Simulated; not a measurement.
# Hf_Ca (+2) in a 54-atom cell of CaO (Fm-3m)

One charge state (+2) of a substitutional impurity in CaO (Fm-3m), run in a cell of 54 host atoms with 1 Ca taken out and 1 Hf put in.

Calculated with an electronic-structure code; plane-wave PAW DFT, r2SCAN; relaxation and single points of a defect supercell at fixed charge in a uniform background.

## Step 1: Set-up

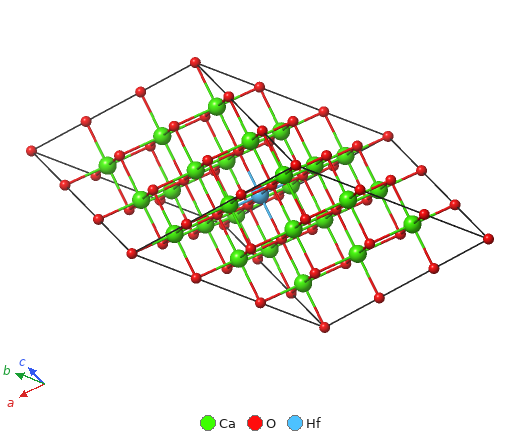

Start, viewed from a free direction; calcium green, oxygen red, hafnium blue. Bonds to atoms that aren't drawn are left out. Some periodic images of atoms are drawn too.

The cell holds 54 atoms: 26 Ca, 27 O and 1 Hf. Cell: a = 10.173 Å, b = 10.173 Å, c = 10.173 Å, α = 60.0°, β = 60.0°, γ = 60.0°. It derives from CaO (space group Fm-3m). Nearest the centre at fractional (0.667, 0.667, 0.333): Hf51 at 0.00 Å, O32 at 2.40 Å, O28 at 2.40 Å, O44 at 2.40 Å, O34 at 2.40 Å, O46 at 2.40 Å, O50 at 2.40 Å, Ca45 at 3.39 Å. The cell carries charge +2.

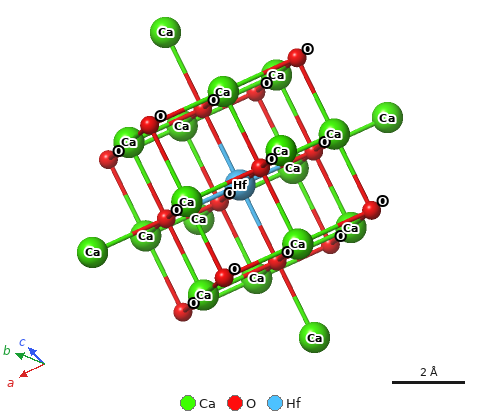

The atoms within 5 Å of the centre.

Coordinates:

```xyz
54
Lattice="0.0000 7.1931 7.1931 7.1931 0.0000 7.1931 7.1931 7.1931 0.0000" Properties=species:S:1:pos:R:3 pbc="T T T"
Ca    0.0000    0.0000    0.0000
O     2.3977    2.3977    2.3977
Ca    2.3977    2.3977    0.0000
O     4.7954    4.7954    2.3977
Ca    4.7954    4.7954    0.0000
O     7.1931    7.1931    2.3977
Ca    2.3977    0.0000    2.3977
O     4.7954    2.3977    4.7954
Ca    4.7954    2.3977    2.3977
O     7.1931    4.7954    4.7954
Ca    7.1931    4.7954    2.3977
O     9.5908    7.1931    4.7954
Ca    4.7954    0.0000    4.7954
O     7.1931    2.3977    7.1931
Ca    7.1931    2.3977    4.7954
O     9.5908    4.7954    7.1931
Ca    9.5908    4.7954    4.7954
O    11.9885    7.1931    7.1931
Ca    0.0000    2.3977    2.3977
O     2.3977    4.7954    4.7954
Ca    2.3977    4.7954    2.3977
O     4.7954    7.1931    4.7954
Ca    4.7954    7.1931    2.3977
O     7.1931    9.5908    4.7954
Ca    2.3977    2.3977    4.7954
O     4.7954    4.7954    7.1931
Ca    4.7954    4.7954    4.7954
O     7.1931    7.1931    7.1931
Ca    7.1931    7.1931    4.7954
O     9.5908    9.5908    7.1931
Ca    4.7954    2.3977    7.1931
O     7.1931    4.7954    9.5908
Ca    7.1931    4.7954    7.1931
O     9.5908    7.1931    9.5908
Ca    9.5908    7.1931    7.1931
O    11.9885    9.5908    9.5908
Ca    0.0000    4.7954    4.7954
O     2.3977    7.1931    7.1931
Ca    2.3977    7.1931    4.7954
O     4.7954    9.5908    7.1931
Ca    4.7954    9.5908    4.7954
O     7.1931   11.9885    7.1931
Ca    2.3977    4.7954    7.1931
O     4.7954    7.1931    9.5908
Ca    4.7954    7.1931    7.1931
O     7.1931    9.5908    9.5908
Ca    7.1931    9.5908    7.1931
O     9.5908   11.9885    9.5908
Ca    4.7954    4.7954    9.5908
O     7.1931    7.1931   11.9885
Hf    7.1931    7.1931    9.5908
O     9.5908    9.5908   11.9885
Ca    9.5908    9.5908    9.5908
O    11.9885   11.9885   11.9885
```

Known beforehand: the electronic dielectric constant, 3.85, and the static one, 16.67, computed on the host (DFPT, PBEsol, on the r2SCAN cell), and a cell off the functional's own equilibrium shifts the ionic part.

The cell's shortest repeat is 10.2 Å.

## Step 2: Geometry, r2SCAN

Random displacements of about 0.05 Å break the site symmetry at the start, so that the relaxation can reach a distorted minimum if there is one. Forces are taken at one point at (¼, ¼, ¼). The cell holds 2 electrons fewer than the neutral one, with a uniform background that keeps it neutral on the whole.

Input file qp2.relax/input.yaml:

```yaml
crystal:
  lattice:
    - [0.0, 2.39769239, 2.39769239]
    - [2.39769239, 0.0, 2.39769239]
    - [2.39769239, 2.39769239, 0.0]
  atoms:
    - { symbol: Ca, position: [0.0, 0.0, 0.0] }
    - { symbol: O, position: [0.5, 0.5, 0.5] }
  supercell: [3, 3, 3]
  defects: [{ substitution: { at: 50, symbol: Hf } }]
total_charge: 2
basis:
  ecutwfc: 500
  xc_grid: 2
hamiltonian:
  xc: r2scan
  pseudopotentials: { kind: paw, paw: { folder: soft_1 } }
kpoints:
  mp_grid: { grid: [1, 1, 1], shift: [0.25, 0.25, 0.25] }
scf:
  occupations: { method: fixed }
  max_iter: 60
output:
  forces: true
  charged_corrections: { epsilon: 3.85, static_epsilon: 16.67 }
relax:
  f_tol: 0.02
  max_steps: 80
  random_displacement: { amplitude: 0.05, seed: 2868 }
checkpoint:
  write: "../qp2.relax.run"
  compress: false
  write_wavefunctions: true
  write_every: 100000
```

The run is started by

```bash
> dft run input.yaml --threads 4 --pin off --max-ram 15073MiB --backend cpu --events-out ev --progress --plain --runs-dir out
```

Numbers of over 12 decimals in the logs are rounded to 6 here.

Log:

```text
[... repeated set-up lines and file paths are left out, and long positions are rounded to six places ...]
Engine: dft, aarch64-unknown-linux-gnu
Pseudopotentials: kind: paw
Pseudopotential: Ca, paw, valence charge 10, recommended cutoff 500 eV (meta_gga), soft_1/Ca.paw
Pseudopotential: O, paw, valence charge 6, recommended cutoff 500 eV (meta_gga), soft_1/O.paw
Pseudopotential: Hf, paw, valence charge 26, recommended cutoff 500 eV (meta_gga), soft_1/Hf.paw
Functional definition: r2SCAN
  parameter k0 = 0.174
  parameter k1 = 0.065
  parameter a1 = 4.9479
  exchange = r2scan_x(k0 = k0, k1 = k1, a1 = a1)
  correlation = r2scan_c
Crystal: 54 atoms, lattice volume = 744.345 Å³
Basis set: ecut = 500 eV, 18883 PW (Γ), exchange–correlation on 150×150×150 points (8 copies of the dense FFT grid, shifted against one another)
Bands: 277, of which v1, the nominal top of the filled ones, is band 223 counted from 1 (222 counted from 0)
Symmetry: 1 space group operations
k-points: 1
Non-local potential: Ca, projectors of the file, l = 0: 3, l = 1: 2, l = 2: 2
Non-local potential: O, projectors of the file, l = 0: 2, l = 1: 2, l = 2: 1
Non-local potential: Hf, projectors of the file, l = 0: 3, l = 1: 2, l = 2: 2, l = 3: 3
PAW form: soft (Blöchl's): semilocal exchange-correlation on the pseudo side does not see the compensation charge
PAW frozen core: Ca, regenerated for the run's functional (the file was generated under x = pbe(κ = 0.804, μ = 0.219515), c = pbe(β = 0.066725))
PAW frozen core: O, regenerated for the run's functional (the file was generated under x = pbe(κ = 0.804, μ = 0.219515), c = pbe(β = 0.066725))
PAW frozen core: Hf, regenerated for the run's functional (the file was generated under x = pbe(κ = 0.804, μ = 0.219515), c = pbe(β = 0.066725))
PAW one-centre angular grid: Ca, 302 points (default); XC on 160 Gauss nodes
PAW one-centre angular grid: O, 302 points (default); XC on 160 Gauss nodes
PAW one-centre angular grid: Hf, 974 points (default); XC on 224 Gauss nodes
Initial density: superposition of atomic densities (chi_scale 0.1, normalization cell, long waves kept (reshape's long-wave potential 0.16 eV rms))
Initial wavefunctions: pseudopotential atomic-orbital guess
Functional: x = r2scan, c = r2scan; τ floored in thin density (d = 2e-4 eV/Å³)
SCF iter   1: F=—  HF=-78577.076173 eV  |F-HF|=—  |Δ(HF+E_count)|=         —  Δρ=8.99e-2  dr2=5.35e1  dr2_τ=1.30e0  ethr=3.10e-3  ⟨swp⟩=5.0  Hψ=850  notcnv=0  defer=51
preconditioner: auto → Resta (q_TF=auto, 2.505 Å⁻¹)  ε∞=3.2  [insulator: Δε(μ)=2.117 eV  Ē_g=18.004 eV  n_scr=180 (ndim 8)  ℏωp=26.7 eV  f_vac=0.000  ε∞_Penn≈3.2]
SCF iter   2: F=—  HF=-78570.407677 eV  |F-HF|=—  |Δ(HF+E_count)|=    6.67e0  Δρ=3.85e-2  dr2=1.32e1  dr2_τ=1.69e0  ethr=3.10e-3  ⟨swp⟩=3.0  Hψ=531  notcnv=0  defer=48
SCF iter   3: F=—  HF=-78569.458662 eV  |F-HF|=—  |Δ(HF+E_count)|=   9.49e-1  Δρ=1.93e-2  dr2=2.81e0  dr2_τ=2.45e-1  ethr=2.97e-3  ⟨swp⟩=3.0  Hψ=351  notcnv=0  defer=51
SCF iter   4: F=—  HF=-78570.299603 eV  |F-HF|=—  |Δ(HF+E_count)|=   8.41e-1  Δρ=8.79e-3  dr2=5.73e-1  dr2_τ=4.16e-2  ethr=6.30e-4  ⟨swp⟩=2.0  Hψ=524  notcnv=0  defer=51
SCF iter   5: F=—  HF=-78570.302476 eV  |F-HF|=—  |Δ(HF+E_count)|=   2.87e-3  Δρ=3.16e-3  dr2=8.17e-2  dr2_τ=1.10e-2  ethr=1.28e-4  ⟨swp⟩=4.0  Hψ=432  notcnv=0  defer=52
SCF iter   6: F=—  HF=-78570.292611 eV  |F-HF|=—  |Δ(HF+E_count)|=   9.86e-3  Δρ=6.23e-4  dr2=2.28e-3  dr2_τ=2.01e-4  ethr=1.83e-5  ⟨swp⟩=3.0  Hψ=457  notcnv=0  defer=52
SCF iter   7: F=—  HF=-78570.295781 eV  |F-HF|=—  |Δ(HF+E_count)|=   3.17e-3  Δρ=1.55e-4  dr2=1.23e-4  dr2_τ=1.74e-5  ethr=5.11e-7  ⟨swp⟩=2.0  Hψ=523  notcnv=0  defer=52
SCF iter   8: F=—  HF=-78570.295835 eV  |F-HF|=—  |Δ(HF+E_count)|=   5.44e-5  Δρ=1.16e-4  dr2=7.75e-5  dr2_τ=8.80e-6  ethr=2.76e-8  ⟨swp⟩=2.0  Hψ=453  notcnv=0  defer=52
SCF iter   9: F=-78570.295820 eV  HF=-78570.295821 eV  |F-HF|=1.20e-6  |Δ(HF+E_count)|=   1.40e-5  Δρ=1.86e-5  dr2=2.08e-6  dr2_τ=3.01e-7  ethr=2.24e-9  ⟨swp⟩=2.0  Hψ=957  notcnv=0
SCF 1 converged in 9 iterations: F = -78570.295820 eV  dr2 = 2.08e-6
  greatest PAW one-centre occupation: 0.999 electrons in one spin orbital (limit 2), on the Hf atom at site 50 (counted from 0), in its partial waves of l = 3
relax step   1: F+E_penalty+E_count = -78570.29581988 eV  Δ(F+E_penalty+E_count) = +0.000e0 eV  max|allowed force component| = 3.592e0 eV/Å  Δτ_max = 0.0000 Å  (9 SCF iters, dr2 threshold 1.00e-5 eV, accepted)
[... the SCF cycles and remarks between the steps are left out from here to the last step ...]
relax step   2: F+E_penalty+E_count = -78573.60390631 eV  Δ(F+E_penalty+E_count) = -3.308e0 eV  max|allowed force component| = 1.154e0 eV/Å  Δτ_max = 0.1949 Å  (6 SCF iters, dr2 threshold 1.00e-4 eV, accepted)
relax step   3: F+E_penalty+E_count = -78574.07878987 eV  Δ(F+E_penalty+E_count) = -4.749e-1 eV  max|allowed force component| = 2.532e-1 eV/Å  Δτ_max = 0.0961 Å  (6 SCF iters, dr2 threshold 8.33e-5 eV, accepted)
relax step   4: F+E_penalty+E_count = -78574.09709027 eV  Δ(F+E_penalty+E_count) = -1.830e-2 eV  max|allowed force component| = 5.318e-3 eV/Å  Δτ_max = 0.0190 Å  (6 SCF iters, dr2 threshold 4.01e-6 eV, accepted)
iter 1 solved again at ethr=1.68e-10 eV; its pass at ethr=3.10e-3 eV (dr2=7.48e-7 eV) is discarded
SCF iter   1: F=—  HF=-78574.097091 eV  |F-HF|=—  |Δ(HF+E_count)|=         —  Δρ=1.19e-5  dr2=7.49e-7  dr2_τ=1.08e-7  ethr=1.68e-10  ⟨swp⟩=1.0  Hψ=683  notcnv=0  defer=48
SCF iter   2: F=—  HF=-78574.097091 eV  |F-HF|=—  |Δ(HF+E_count)|=   6.26e-8  Δρ=5.55e-6  dr2=1.53e-7  dr2_τ=3.24e-8  ethr=1.68e-10  ⟨swp⟩=2.0  Hψ=452  notcnv=0  defer=48
SCF iter   3: F=-78574.097091 eV  HF=-78574.097091 eV  |F-HF|=2.11e-8  |Δ(HF+E_count)|=   3.51e-8  Δρ=3.15e-6  dr2=5.50e-8  dr2_τ=5.95e-9  ethr=2.24e-11  ⟨swp⟩=3.0  Hψ=727  notcnv=0
SCF 5 converged in 3 iterations: F = -78574.097091 eV  dr2 = 5.50e-8
relax step   5: F+E_penalty+E_count = -78574.09709070 eV  Δ(F+E_penalty+E_count) = -4.362e-7 eV  max|allowed force component| = 5.075e-3 eV/Å  Δτ_max = 0.0000 Å  (3 SCF iters, accepted)
NSCF: frozen V_eff on 1 k-points
the band table was solved once a step of the walk had ended and its energy, with any forces and stress, was formed, with the checks that follow a solve (1254 applications of the Hamiltonian). They found nothing against the state; [...]
iter 1 solved again at ethr=1.23e-11 eV; its pass at ethr=3.10e-3 eV (dr2=5.50e-8 eV) is discarded
SCF iter   1: F=—  HF=-78574.097091 eV  |F-HF|=—  |Δ(HF+E_count)|=         —  Δρ=3.15e-6  dr2=5.50e-8  dr2_τ=5.95e-9  ethr=1.23e-11  ⟨swp⟩=2.0  Hψ=799  notcnv=0
SCF iter   2: F=-78574.097091 eV  HF=-78574.097091 eV  |F-HF|=1.00e-8  |Δ(HF+E_count)|=   1.85e-8  Δρ=1.90e-6  dr2=2.20e-8  dr2_τ=2.06e-9  ethr=1.23e-11  ⟨swp⟩=3.0  Hψ=713  notcnv=0
SCF 6 converged in 2 iterations: F = -78574.097091 eV  dr2 = 2.20e-8
NSCF: frozen V_eff on 1 k-points
the band table was solved once a step of the walk had ended and its energy, with any forces and stress, was formed, with the checks that follow a solve (893 applications of the Hamiltonian). They found nothing against the state; [...]
SCF converged after 2 iterations
Free energy (F): -78574.097091 eV
Harris-Foulkes:  -78574.097091 eV  (|F-HF|=1.00e-8)
Internal energy: -78574.097091 eV  (E = F + TS)
E sigma→0 (E₀):  -78574.097091 eV
Fermi energy:    7.639427 eV
--- Per-component energies (eV) ---
  E_band       = -3090.153851
  E_kinetic    = 11636.780695
  E_local      = -32621.680600  (includes V_loc(G=0)·N_el)
  E_nonlocal   = 3780.838824
  E_hartree    = 12246.430638
  E_xc         = -5509.235923
  E_vxc        = -7767.721919  (∫ρ·V_xc dr)
  E_paw        = -34814.986991  (= ΣΔE_a)
  E_vpaw       = -3085.802846  (= ΣTr[D̂ρ^β])
  E_aug_tail   = 0.007458  (compensation charges beyond the density's cutoff)
  E_vtau       = 474.563077  (kinetic-family band-sum trace: ∫τ·v_τ [+ j·A + Jᵃ·Aᵃ] dr)
  E_ewald      = -33285.973031
  E_core_change = -6.278160  (= ΣΔE_core)
  E_smearing   = -0.000000  (= −TS)
  E_closure    = 0.000000  (closes the sum)
  E_deformation_potential = 39.006133  (in the stress; not in F)
  Σ components = -78574.097091   (vs F -78574.097091, Δ=0.00e0)
--- Forces (eV/Å), atoms counted from 1 ---
  atom   1  Ca    -0.00056334    -0.00044498    -0.00401205
  atom   2  O      0.00016022    -0.00065961     0.00013868
  [... 25 atoms left out ...]
  atom  28  O      0.00002872     0.00254256    -0.00121112
  [... 3 atoms left out ...]
  atom  32  O      0.00225645    -0.00277931     0.00171040
  [... 1 atom left out ...]
  atom  34  O      0.00323493    -0.00069911     0.00046509
  atom  35  Ca    -0.00314096     0.00018328     0.00242836
  [... 8 atoms left out ...]
  atom  44  O     -0.00196348     0.00144704    -0.00042386
  atom  45  Ca     0.00147753     0.00025757     0.00278992
  atom  46  O     -0.00076007     0.00384547    -0.00120568
  [... 2 atoms left out ...]
  atom  49  Ca     0.00277247     0.00312844    -0.00013789
  atom  50  O      0.00090477    -0.00226038     0.00415302
  atom  51  Hf    -0.00071476     0.00109481    -0.00027122
  [... 3 atoms left out ...]
  max |Σ_I F_I| component: 1.06e-2 eV/Å
--- Charged-cell corrections in eV (Makov–Payne, q = +2.000 e, ε = 16.670) ---
  F (periodic)     = -78574.097091  (uncorrected; the corrections below are reported, never added to it)
  E_corr1          = +0.550589  (monopole, q²α_M/2εL)
  F Makov-Payne    = -78573.546501  (F + E_corr1; no measured alignment; for a localised charge, not one spread in a band: unchecked)
  no potential alignment in this run, which stands beside a crystal: run the host's input off dft write-host-input, and read the two finished runs by dft place-levels (neither reads a slab, a wire or a sheet, whose cell leaves a vacuum)
--- Band table (eV) ---
  k-point 0: bands = ["-54.2221", "-31.4594", "-31.4206", "-31.4193", [... 269 left out ...] "16.0129", "16.0130", "16.0957", "16.1456"]
--- Relaxed structure (5 steps of the walk, 5 accepted, 0 SCFs on fresh bases) ---
  F+E_penalty+E_count = -78574.09709070 eV   max|allowed force component| = 5.075e-3 eV/Å
  atoms:
    - { symbol: Ca, position: [0.001843, 0.001709, -0.001717] }
    - { symbol: O, position: [0.166860, 0.166720, 0.165475] }
    [... 25 atoms left out ...]
    - { symbol: O, position: [0.517747, 0.517667, 0.482359] }
    [... 3 atoms left out ...]
    - { symbol: O, position: [0.517792, 0.815757, 0.184231] }
    [... 1 atom left out ...]
    - { symbol: O, position: [0.517750, 0.815712, 0.482312] }
    - { symbol: Ca, position: [0.331149, 0.666718, 0.668969] }
    [... 8 atoms left out ...]
    - { symbol: O, position: [0.815908, 0.517667, 0.184217] }
    - { symbol: Ca, position: [0.666774, 0.331030, 0.333255] }
    - { symbol: O, position: [0.815848, 0.517631, 0.482306] }
    [... 2 atoms left out ...]
    - { symbol: Ca, position: [0.666803, 0.666684, -0.002422] }
    - { symbol: O, position: [0.815866, 0.815689, 0.184237] }
    - { symbol: Hf, position: [0.666808, 0.666713, 0.333269] }
    [... 3 atoms left out ...]
```

Elapsed: 79 s, on 4 threads of Arm Neoverse V2, shared host; peak memory 2 GiB.

Step by step:

```
step  energy less that of the first step (eV)  largest force component (eV/Å)
   1                                   0.0000                          3.5923
   2                                  -3.3081                          1.1543
   3                                  -3.7830                          0.2532
   4                                  -3.8013                          0.0053
   5                                  -3.8013                          0.0051
```

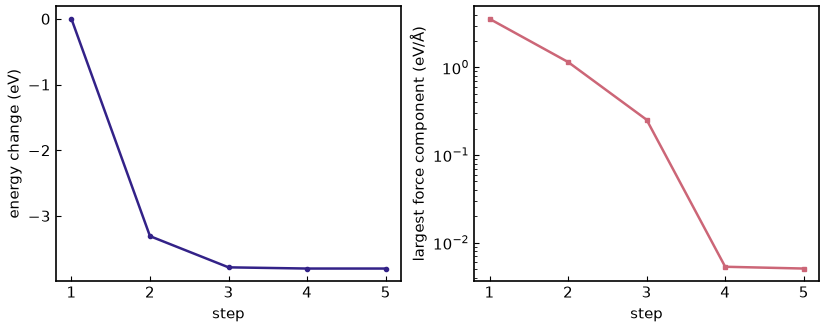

Energy and largest force along the relaxation.

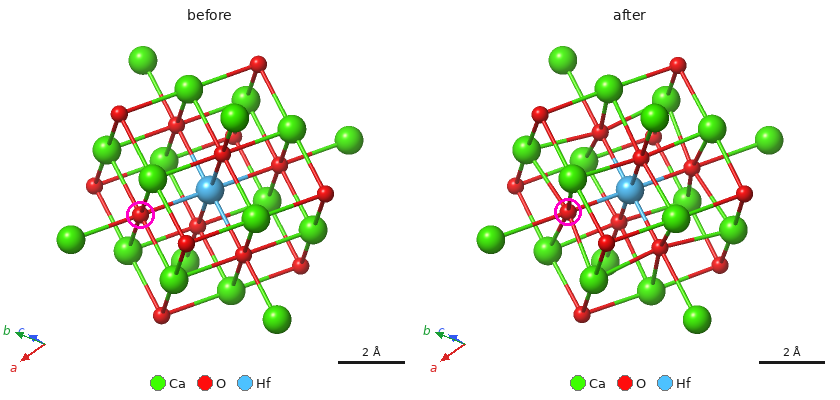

Before and after: the atoms that start within 5 Å of the centre. O50, which moves most, is ringed if it is among them.

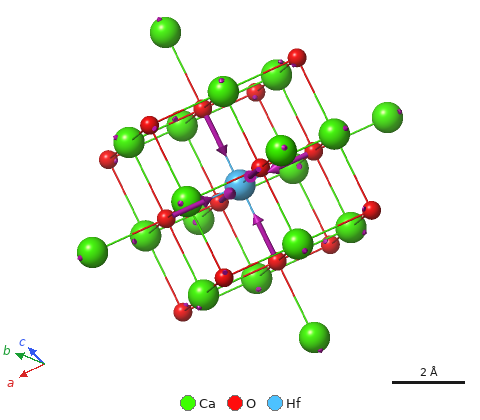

Displacements in the relaxation from the typed sites near the centre, exaggerated; the longest in the cell stands for 0.25 Å.

The atoms that moved most (Å, from the sites as typed, ahead of the random displacement):

```
atom      dx      dy      dz  length
 O50   0.000   0.000  -0.254   0.254
 O34  -0.254   0.000   0.000   0.254
 O46   0.000  -0.254   0.000   0.254
 O32   0.000   0.254   0.000   0.254
 O44   0.253   0.000   0.000   0.253
 O28   0.000   0.000   0.253   0.253
Ca33   0.000  -0.017  -0.017   0.024
Ca49  -0.017  -0.017   0.000   0.024
```

The largest force component ends at 0.0051 eV/Å, within the tolerance of 0.02 eV/Å. The energy fell by 3.80 eV, counted from the randomly displaced start.

Neighbours of Hf51 at the end:

```
atom  distance (Å)
 O50         2.144
 O34         2.144
 O32         2.144
 O46         2.144
 O44         2.144
 O28         2.144
Ca21         3.415
Ca37         3.415
 Ca9         3.415
Ca35         3.415
Ca13         3.415
Ca47         3.415
Ca45         3.415
Ca49         3.415
Ca33         3.415
Ca53         3.415
```

(Continued in part 2 of 2.)

[Logs are printed without paths, hosts, clocks, repeated set-up lines and the standing remarks that a program may print on its own settings, such as how far it seeks lower states.]

[Hosts, paths, dates, database ids (printed as entryN), source tags and the programs' standing remarks are cut or masked in the printed files.]

[A defect's name tells the site on which it was built; relaxed atoms can leave that site.]

[For some hosts the program warned that the k-mesh of the response run may be too coarse for force constants and the static dielectric constant; such warnings are not shown here.]
